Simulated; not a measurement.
Geometry relaxation of C$_{3}$H$_{10}$Si

C$_{3}$H$_{10}$Si, computed with RKS PBE0-D4/def2-SVP.

The input holds or restrains some coordinates. Figures and captions count atoms from 1; the log counts them from 0 in places.

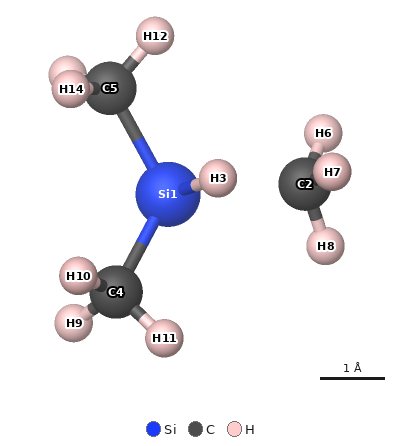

**Figure 1.** The structure as given in the input (ball-and-stick view, seen at a tilt; atoms are numbered from 1 in the order of the input).

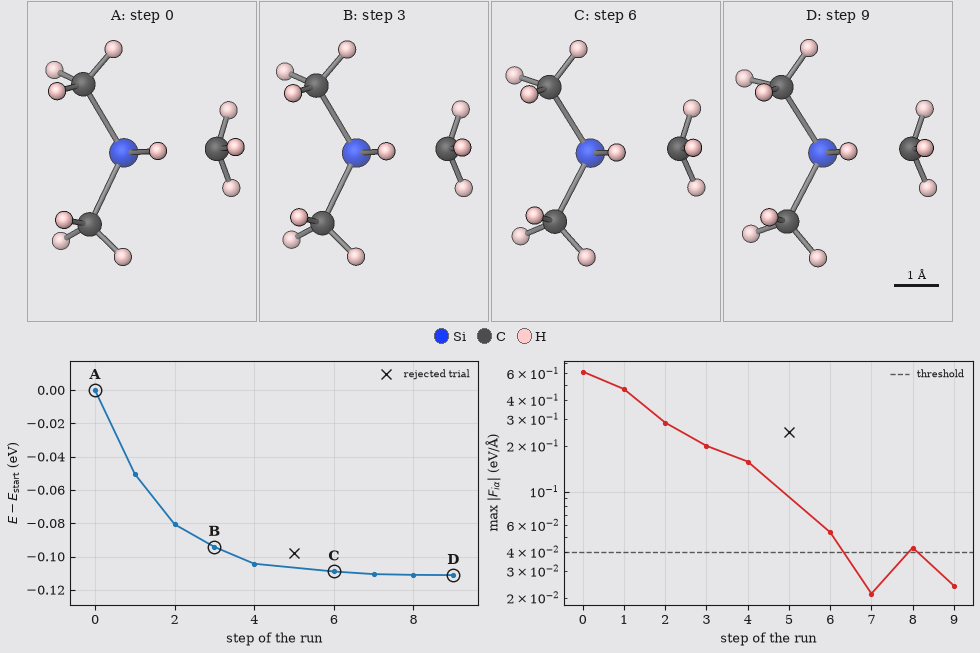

**Figure 2.** Frames of the restrained relaxation (ball-and-stick view, seen at a tilt) above the curves, on which the letters mark them (the first geometry is step 0 here and step 1 in the log).

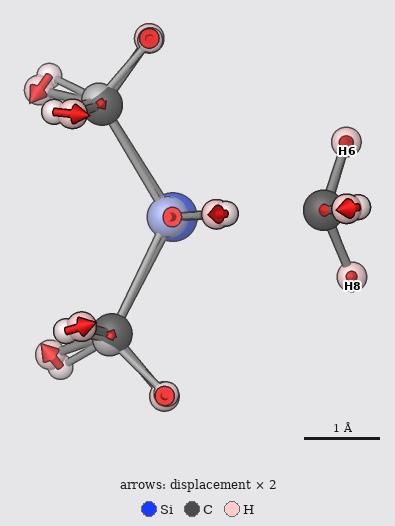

**Figure 3.** Start (faint) and end (solid) with the displacements as red arrows, magnified 2 times (ball-and-stick view, seen at a tilt). The two geometries are laid on each other by the best rigid fit. The atom that moves furthest after the best rigid fit is H14 (0.28 Å). Largest moves by element: H 0.28 Å, Si 0.22 Å, C 0.08 Å. Distances before and after: Si1–C4 1.914 → 1.940 Å, C2–H6 1.075 → 1.095 Å, C4–H11 1.085 → 1.103 Å, C2–H7 1.087 → 1.102 Å. Among the angles that change: C4–Si1–C5 115.1° → 105.8°, H3–Si1–C4 87.8° → 78.7°, Si1–C4–H10 113.0° → 116.9°. The energy falls by 0.111 eV in 9 geometry steps. Largest force component: 0.62 eV/Å at the start, 0.024 eV/Å at the end. The line search rejected the trial step at point 5 (counted from 0) and went back. (Atoms are counted from 1 in the order of the input.)

The input and output of the run follow.

## Input
```yaml
crystal:
  periodic: [false, false, false]
  atoms:
    - {symbol: Si, position_ang: [-0.648600, -0.161800, 0.080200]}
    - {symbol: C, position_ang: [0.911800, -1.700700, -0.400500]}
    - {symbol: H, position_ang: [0.945500, -0.158600, -0.184500]}
    - {symbol: C, position_ang: [-0.289800, 0.616200, 1.791700]}
    - {symbol: C, position_ang: [-0.817700, 1.088000, -1.359400]}
    - {symbol: H, position_ang: [0.444100, -2.095000, -1.284900]}
    - {symbol: H, position_ang: [1.977800, -1.586400, -0.578900]}
    - {symbol: H, position_ang: [0.758500, -2.323400, 0.462700]}
    - {symbol: H, position_ang: [-1.221100, 0.776700, 2.324100]}
    - {symbol: H, position_ang: [0.215200, 1.577100, 1.723900]}
    - {symbol: H, position_ang: [0.319600, -0.050000, 2.392900]}
    - {symbol: H, position_ang: [-0.430500, 0.668800, -2.282400]}
    - {symbol: H, position_ang: [-1.864200, 1.323500, -1.520800]}
    - {symbol: H, position_ang: [-0.300500, 2.025600, -1.164100]}
basis:
  gaussian: {orbitals: def2-SVP}
hamiltonian: {xc: pbe0, dispersion: d4}
relax: {f_tol: 0.04, max_steps: 150, escape_saddle: false, constraints: [{distance: [1, 2]}, {distance: [0, 1]}, {distance: [0, 2]}]}
```

Launch command:
```bash
dft run in.yaml --threads 4 --pin off --events-out ev --progress --plain --max-ram 9574MiB
```

## Log
```
Functional definition: PBE0
  name "PBE0"
  cite "Adamo & Barone, J. Chem. Phys. 110, 6158 (1999) doi:10.1063/1.478522"
  cite "Perdew, Burke & Ernzerhof, Phys. Rev. Lett. 77, 3865 (1996) doi:10.1103/PhysRevLett.77.3865"
  parent pbe
  parameter a = 0.25
  parameter kappa = 0.804
  parameter beta = 0.06672455060314922
  exchange = (1 - a)*pbe_x(kappa = kappa, mu = beta*pi^2/3) + a*exact_x
  correlation = pbe_c(beta = beta)
1212 factors; integrals over basis functions are off by at most 3.8e-4 eV
mean field evaluation 1: about -11127.9359 eV, gradient 5.9e1 eV
mean field evaluation 2: about -11126.3867 eV, gradient 6.1e1 eV
mean field evaluation 4: about -11136.4514 eV, gradient 2.3e0 eV
mean field evaluation 8: about -11136.4801 eV, gradient 1.4e-1 eV
mean field evaluation 16: about -11136.4802 eV, gradient 4.2e-6 eV
mean field -11136.48016206 eV, -409.2580973782 hartree, gradient 4.3e-6 eV, S^2 0.000000; 0 other end points of the search recorded, 0 dependent functions left out
the calculation of the forces begins
reference -11136.48019147 eV, -409.2580984592 hartree; 21, 21 occupied and 89, 89 virtual orbitals, 1212 factors
relax step   1: F+E_penalty+E_count = -11136.69622017 eV  Δ(F+E_penalty+E_count) = +0.000e0 eV  max|allowed force component| = 6.161e-1 eV/Å  Δτ_max = 0.0000 Å  (27 SCF iters, accepted)
  distance C 1 - H 2 held at 1.557519 Å   reaction = +5.6381e-1 eV/Å
  distance Si 0 - C 1 held at 2.243688 Å   reaction = +1.1137e0 eV/Å
  distance Si 0 - H 2 held at 1.615930 Å   reaction = -5.3593e-1 eV/Å
these checks for a lower state are left out or cut short: starts, cluster_reference, orbital_swaps, neighbouring_geometries, increment
1212 factors; integrals over basis functions are off by at most 7.9e-4 eV
mean field -11136.52886107 eV, -409.2598870339 hartree, gradient 7.0e-5 eV, S^2 0.000000; 0 other end points of the search recorded, 0 dependent functions left out
[... from here on the field's lines of each further geometry are left out, up to the last ...]
relax step   2: F+E_penalty+E_count = -11136.74661778 eV  Δ(F+E_penalty+E_count) = -5.040e-2 eV  max|allowed force component| = 4.729e-1 eV/Å  Δτ_max = 0.1591 Å  (24 SCF iters, accepted)
relax step   3: F+E_penalty+E_count = -11136.77685566 eV  Δ(F+E_penalty+E_count) = -3.024e-2 eV  max|allowed force component| = 2.844e-1 eV/Å  Δτ_max = 0.0752 Å  (25 SCF iters, accepted)
relax step   4: F+E_penalty+E_count = -11136.79042794 eV  Δ(F+E_penalty+E_count) = -1.357e-2 eV  max|allowed force component| = 2.000e-1 eV/Å  Δτ_max = 0.0596 Å  (29 SCF iters, accepted)
relax step   5: F+E_penalty+E_count = -11136.80053993 eV  Δ(F+E_penalty+E_count) = -1.011e-2 eV  max|allowed force component| = 1.576e-1 eV/Å  Δτ_max = 0.0982 Å  (28 SCF iters, accepted)
relax step   6: F+E_penalty+E_count = -11136.79393817 eV  Δ(F+E_penalty+E_count) = +6.602e-3 eV  max|allowed force component| = 2.475e-1 eV/Å  Δτ_max = 0.0833 Å  (24 SCF iters, rejected (line search))
relax step   7: F+E_penalty+E_count = -11136.80519590 eV  Δ(F+E_penalty+E_count) = -4.656e-3 eV  max|allowed force component| = 5.393e-2 eV/Å  Δτ_max = 0.0416 Å  (24 SCF iters, accepted)
relax step   8: F+E_penalty+E_count = -11136.80677298 eV  Δ(F+E_penalty+E_count) = -1.577e-3 eV  max|allowed force component| = 2.128e-2 eV/Å  Δτ_max = 0.0487 Å  (24 SCF iters, accepted)
relax step   9: F+E_penalty+E_count = -11136.80722163 eV  Δ(F+E_penalty+E_count) = -4.486e-4 eV  max|allowed force component| = 4.272e-2 eV/Å  Δτ_max = 0.0503 Å  (24 SCF iters, accepted)
the calculation of the forces begins
reference -11136.58600852 eV, -409.2619871641 hartree; 21, 21 occupied and 89, 89 virtual orbitals, 1212 factors
relax step  10: F+E_penalty+E_count = -11136.80736991 eV  Δ(F+E_penalty+E_count) = -1.483e-4 eV  max|allowed force component| = 2.398e-2 eV/Å  Δτ_max = 0.0111 Å  (23 SCF iters, accepted)
  distance C 1 - H 2 held at 1.557519 Å   reaction = +1.7664e0 eV/Å
  distance Si 0 - C 1 held at 2.243688 Å   reaction = +9.7740e-2 eV/Å
  distance Si 0 - H 2 held at 1.615930 Å   reaction = -5.5950e-1 eV/Å
1212 factors; integrals over basis functions are off by at most 4.0e-4 eV
mean field -11136.58597970 eV, -409.2619861047 hartree, gradient 1.3e-5 eV, S^2 0.000000; 1 other end points of the search recorded, 0 dependent functions left out
the calculation of the forces begins
reference -11136.58600852 eV, -409.2619871641 hartree; 21, 21 occupied and 89, 89 virtual orbitals, 1212 factors
Total energy: -11136.80739874 eV, -409.2701231045 hartree
Atom 0 at    -0.798901    -0.324823     0.084905 Å, force    -0.471264    -0.129463     0.060688 eV/Å
Atom 1 at     0.957967    -1.633486    -0.399814 Å, force    -0.276422     1.787584     0.304096 eV/Å
Atom 2 at     0.785006    -0.106087    -0.148815 Å, force     0.745898    -1.657981    -0.364367 eV/Å
Atom 3 at    -0.295375     0.587617     1.720921 Å, force     0.012178     0.004521     0.015213 eV/Å
Atom 4 at    -0.797836     1.033620    -1.299952 Å, force     0.004575     0.011808    -0.023978 eV/Å
Atom 5 at     0.534854    -2.041095    -1.323404 Å, force    -0.001061    -0.003773     0.000959 eV/Å
Atom 6 at     2.023090    -1.389409    -0.540072 Å, force    -0.004309     0.013807     0.002347 eV/Å
Atom 7 at     0.829511    -2.302414     0.457004 Å, force    -0.001939    -0.003663    -0.000014 eV/Å
Atom 8 at    -1.228868     0.956413     2.178794 Å, force     0.008216    -0.005539    -0.009283 eV/Å
Atom 9 at     0.388547     1.445797     1.623269 Å, force    -0.009882    -0.011163    -0.000469 eV/Å
Atom 10 at     0.138747    -0.128448     2.438075 Å, force    -0.005984     0.008829    -0.008388 eV/Å
Atom 11 at    -0.646046     0.569588    -2.288685 Å, force    -0.003431     0.008196     0.018144 eV/Å
Atom 12 at    -1.810666     1.471045    -1.315933 Å, force     0.015349    -0.009258     0.004734 eV/Å
Atom 13 at    -0.079932     1.861684    -1.186293 Å, force    -0.011924    -0.013904     0.000319 eV/Å
Dipole moment:     0.423276    -0.076545    -0.081774 e Å
```

## Trajectory as extended XYZ (Å, eV, eV/Å), 10 frames, from step=1 to step=10
```
14
Properties=species:S:1:pos:R:3:forces:R:3 step=1 energy=-11136.69622
Si   -0.6486   -0.1618    0.0802    0.0503  -0.9594  -0.1422
C     0.9118   -1.7007   -0.4005   -0.6085   1.4921   0.2927
H     0.9455   -0.1586   -0.1845    0.3278  -0.3907  -0.1113
C    -0.2898    0.6162    1.7917    0.0837   0.1748  -0.6161
C    -0.8177    1.0880   -1.3594    0.2837   0.0091   0.5692
H     0.4441   -2.0950   -1.2849   -0.3637  -0.3430  -0.5476
H     1.9778   -1.5864   -0.5789    0.4657   0.3406  -0.0327
H     0.7585   -2.3234    0.4627   -0.1699  -0.4835   0.5384
H    -1.2211    0.7767    2.3241   -0.5292  -0.0169   0.2424
H     0.2152    1.5771    1.7239    0.2781   0.4102   0.0125
H     0.3196   -0.0500    2.3929    0.3042  -0.3838   0.2951
H    -0.4305    0.6688   -2.2824    0.1903  -0.2549  -0.4538
H    -1.8642    1.3235   -1.5208   -0.5736   0.0137  -0.0665
H    -0.3005    2.0256   -1.1641    0.2611   0.3917   0.0199
14
Properties=species:S:1:pos:R:3:forces:R:3 step=2 energy=-11136.74662
Si   -0.7022   -0.2027    0.0852    0.1867  -0.7047  -0.1376
C     0.8840   -1.7134   -0.4002    0.0277   1.4883   0.2021
H     0.8921   -0.1720   -0.1767    0.0636  -0.4071  -0.0704
C    -0.2856    0.6280    1.7627    0.0388  -0.0081  -0.1095
C    -0.8024    1.0875   -1.3298    0.0783  -0.0172   0.0812
H     0.4720   -2.1487   -1.3140   -0.0854   0.0516  -0.0802
H     1.9480   -1.4330   -0.5491   -0.2183  -0.4452  -0.0210
H     0.7799   -2.3835    0.4564   -0.0383   0.0065   0.1178
H    -1.2222    0.7976    2.3076   -0.1100   0.0152   0.1029
H     0.2429    1.5873    1.6815    0.0521   0.0655  -0.0337
H     0.3238   -0.0539    2.3682    0.0678  -0.0856   0.1374
H    -0.4250    0.6464   -2.2607    0.0151  -0.0389  -0.1597
H    -1.8563    1.3434   -1.4939   -0.1305   0.0369  -0.0560
H    -0.2490    2.0171   -1.1373    0.0525   0.0429   0.0267
14
Properties=species:S:1:pos:R:3:forces:R:3 step=3 energy=-11136.77686
Si   -0.7067   -0.2075    0.0852   -0.0794  -0.6652  -0.0821
C     0.9055   -1.6905   -0.4001   -0.1861   1.2458   0.1951
H     0.8876   -0.1499   -0.1722    0.3520  -0.7564  -0.1699
C    -0.2873    0.6202    1.7653    0.0916   0.0744  -0.0408
C    -0.8041    1.0810   -1.3338    0.1062   0.0738   0.0284
H     0.4503   -2.1096   -1.3059    0.0282   0.0479   0.0487
H     1.9854   -1.4957   -0.5670   -0.2844  -0.0656   0.0439
H     0.7662   -2.3471    0.4669    0.0101   0.0455  -0.0294
H    -1.2266    0.7935    2.3122   -0.0097  -0.0032   0.0189
H     0.2454    1.5800    1.6822    0.0092   0.0044   0.0181
H     0.3208   -0.0642    2.3765   -0.0047  -0.0089   0.0427
H    -0.4302    0.6382   -2.2698   -0.0204   0.0010  -0.0373
H    -1.8607    1.3415   -1.4982   -0.0131   0.0016  -0.0149
H    -0.2455    2.0102   -1.1414    0.0006   0.0049  -0.0215
14
Properties=species:S:1:pos:R:3:forces:R:3 step=4 energy=-11136.79043
Si   -0.7541   -0.2404    0.0894   -0.1858  -0.4960  -0.0480
C     0.9095   -1.6651   -0.3971   -0.2647   1.4260   0.2532
H     0.8385   -0.1274   -0.1599    0.4611  -1.1135  -0.2417
C    -0.2803    0.6063    1.7600   -0.0181  -0.0209  -0.2000
C    -0.7974    1.0652   -1.3348    0.0495  -0.0781   0.1918
H     0.4646   -2.0825   -1.3071    0.0218   0.0442   0.0003
H     1.9815   -1.4483   -0.5536   -0.1176  -0.0607   0.0127
H     0.7726   -2.3291    0.4636    0.0214   0.0413   0.0026
H    -1.2137    0.8198    2.2998   -0.0437   0.0274   0.0647
H     0.2792    1.5439    1.6503    0.0698   0.1074   0.0539
H     0.3029   -0.0866    2.3847    0.0129  -0.0224   0.0329
H    -0.4536    0.6134   -2.2770    0.0023  -0.0138  -0.0445
H    -1.8449    1.3636   -1.4827   -0.0616   0.0400  -0.0355
H    -0.2046    1.9671   -1.1357    0.0528   0.1193  -0.0425
14
Properties=species:S:1:pos:R:3:forces:R:3 step=5 energy=-11136.80054
Si   -0.8136   -0.3140    0.0902   -0.4049  -0.0567   0.0570
C     0.9295   -1.6397   -0.3977   -0.3686   1.6157   0.3146
H     0.7721   -0.1109   -0.1452    0.7114  -1.6197  -0.3580
C    -0.2837    0.5991    1.7272   -0.0818  -0.1333  -0.1289
C    -0.7898    1.0451   -1.3052   -0.0430  -0.1576   0.1048
H     0.4961   -2.0526   -1.3158    0.0378   0.0545   0.0084
H     1.9957   -1.4072   -0.5418    0.0160   0.0179  -0.0009
H     0.7929   -2.3144    0.4557    0.0370   0.0632  -0.0143
H    -1.2124    0.8807    2.2525    0.0639   0.0201  -0.0040
H     0.3221    1.5060    1.5800    0.0100   0.0159   0.0757
H     0.2574   -0.0987    2.3886   -0.0157   0.0666   0.0018
H    -0.5060    0.5888   -2.2690   -0.0175   0.0710   0.0278
H    -1.8252    1.4114   -1.4174    0.0778   0.0155  -0.0091
H    -0.1350    1.9065   -1.1023   -0.0224   0.0271  -0.0748
14
Properties=species:S:1:pos:R:3:forces:R:3 step=6 energy=-11136.79394 accepted=F
Si   -0.7866   -0.3142    0.0838   -0.4713  -0.0585   0.0657
C     0.9420   -1.6600   -0.4010   -0.0473   2.0879   0.2984
H     0.8019   -0.1295   -0.1482    0.7070  -1.5578  -0.3543
C    -0.2930    0.5924    1.7202    0.1581   0.1958   0.2446
C    -0.7937    1.0395   -1.2989    0.0779   0.2475  -0.2243
H     0.5101   -2.0456   -1.3255   -0.0636  -0.1362  -0.0518
H     2.0104   -1.4215   -0.5473   -0.0771  -0.0345   0.0110
H     0.8127   -2.3077    0.4664   -0.0519  -0.1609   0.0453
H    -1.2248    0.9084    2.2210   -0.0183  -0.0621  -0.0508
H     0.3441    1.4955    1.6489   -0.0829  -0.1634  -0.1412
H     0.2030   -0.1030    2.4185   -0.0466  -0.0386  -0.0286
H    -0.5763    0.5927   -2.2842   -0.0392  -0.0485   0.0331
H    -1.8215    1.4358   -1.3691   -0.0086  -0.0670   0.0304
H    -0.1282    1.9173   -1.1846   -0.0363  -0.2037   0.1226
14
Properties=species:S:1:pos:R:3:forces:R:3 step=7 energy=-11136.80520
Si   -0.8037   -0.3152    0.0907   -0.4400  -0.1240   0.0218
C     0.9373   -1.6421   -0.4018   -0.3031   1.6966   0.3403
H     0.7859   -0.1174   -0.1221    0.7045  -1.6004  -0.3952
C    -0.2874    0.5989    1.7234   -0.0156  -0.0330   0.0048
C    -0.7936    1.0379   -1.3016   -0.0092  -0.0539   0.0270
H     0.5046   -2.0380   -1.3267    0.0149   0.0233   0.0022
H     2.0036   -1.4067   -0.5448    0.0021   0.0099   0.0016
H     0.8036   -2.3237    0.4448    0.0152   0.0205   0.0003
H    -1.2181    0.9084    2.2282    0.0192   0.0037  -0.0127
H     0.3408    1.4943    1.5959    0.0063   0.0005   0.0280
H     0.2214   -0.0986    2.4095   -0.0097   0.0264  -0.0120
H    -0.5452    0.5830   -2.2750   -0.0061   0.0239   0.0171
H    -1.8234    1.4228   -1.3911    0.0238   0.0002   0.0052
H    -0.1257    1.8963   -1.1294   -0.0025   0.0064  -0.0285
14
Properties=species:S:1:pos:R:3:forces:R:3 step=8 energy=-11136.80677
Si   -0.7954   -0.3143    0.0878   -0.4463  -0.1433   0.0492
C     0.9472   -1.6404   -0.4009   -0.2829   1.7627   0.3143
H     0.7913   -0.1124   -0.1422    0.7115  -1.6015  -0.3627
C    -0.2905    0.5944    1.7251   -0.0069  -0.0095  -0.0212
C    -0.7955    1.0375   -1.3026    0.0010  -0.0166   0.0213
H     0.5168   -2.0394   -1.3249    0.0109  -0.0066   0.0002
H     2.0136   -1.4023   -0.5421   -0.0077  -0.0002   0.0014
H     0.8128   -2.3119    0.4530    0.0088  -0.0039  -0.0035
H    -1.2259    0.9281    2.2043    0.0079   0.0009   0.0065
H     0.3634    1.4740    1.6185    0.0041  -0.0020   0.0052
H     0.1819   -0.1156    2.4230   -0.0026   0.0065   0.0122
H    -0.5927    0.5747   -2.2819   -0.0058   0.0095  -0.0086
H    -1.8199    1.4421   -1.3546    0.0053   0.0036  -0.0063
H    -0.1069    1.8854   -1.1627    0.0026   0.0005  -0.0078
14
Properties=species:S:1:pos:R:3:forces:R:3 step=9 energy=-11136.80722
Si   -0.8023   -0.3238    0.0858   -0.4459  -0.1482   0.0544
C     0.9545   -1.6327   -0.3991   -0.2663   1.8044   0.3026
H     0.7815   -0.1051   -0.1489    0.7225  -1.6514  -0.3583
C    -0.2937    0.5865    1.7214    0.0054   0.0196   0.0269
C    -0.7973    1.0327   -1.3009   -0.0060   0.0322  -0.0370
H     0.5361   -2.0411   -1.3244   -0.0044  -0.0001  -0.0008
H     2.0181   -1.3803   -0.5361    0.0021  -0.0143  -0.0033
H     0.8283   -2.3034    0.4565   -0.0037  -0.0020   0.0050
H    -1.2265    0.9550    2.1823    0.0278  -0.0087  -0.0129
H     0.3904    1.4450    1.6217   -0.0231  -0.0259   0.0061
H     0.1427   -0.1308    2.4367   -0.0128   0.0203  -0.0200
H    -0.6418    0.5669   -2.2892   -0.0068   0.0197   0.0418
H    -1.8110    1.4700   -1.3208    0.0427  -0.0156   0.0022
H    -0.0790    1.8611   -1.1851   -0.0315  -0.0300  -0.0069
14
Properties=species:S:1:pos:R:3:forces:R:3 step=10 energy=-11136.80737
Si   -0.7989   -0.3248    0.0849   -0.4713  -0.1295   0.0607
C     0.9580   -1.6335   -0.3998   -0.2764   1.7876   0.3041
H     0.7850   -0.1061   -0.1488    0.7459  -1.6580  -0.3644
C    -0.2954    0.5876    1.7209    0.0122   0.0045   0.0152
C    -0.7978    1.0336   -1.3000    0.0046   0.0118  -0.0240
H     0.5349   -2.0411   -1.3234   -0.0011  -0.0038   0.0010
H     2.0231   -1.3894   -0.5401   -0.0043   0.0138   0.0023
H     0.8295   -2.3024    0.4570   -0.0019  -0.0037   0.0000
H    -1.2289    0.9564    2.1788    0.0082  -0.0055  -0.0093
H     0.3885    1.4458    1.6233   -0.0099  -0.0112  -0.0005
H     0.1387   -0.1284    2.4381   -0.0060   0.0088  -0.0084
H    -0.6460    0.5696   -2.2887   -0.0034   0.0082   0.0181
H    -1.8107    1.4710   -1.3159    0.0153  -0.0093   0.0047
H    -0.0799    1.8617   -1.1863   -0.0119  -0.0139   0.0003
```

## Results in brief

- outcome: converged under the restraints of the input
- total energy: −11136.8074 eV
- mean-field energy: −11136.5860 eV
- dispersion energy: −0.2214 eV
- SCF solution under orbital rotations: stable
- largest force (length of the vector) at the end, held atoms and coordinates included: 1.854 eV/Å
- dipole moment: 2.10 D
- hardware: 4 threads of Arm Neoverse V1, 23 GiB of memory available, shared host
- wall time: 16 s (CPU time 57 s)
- peak memory: 0.24 GiB
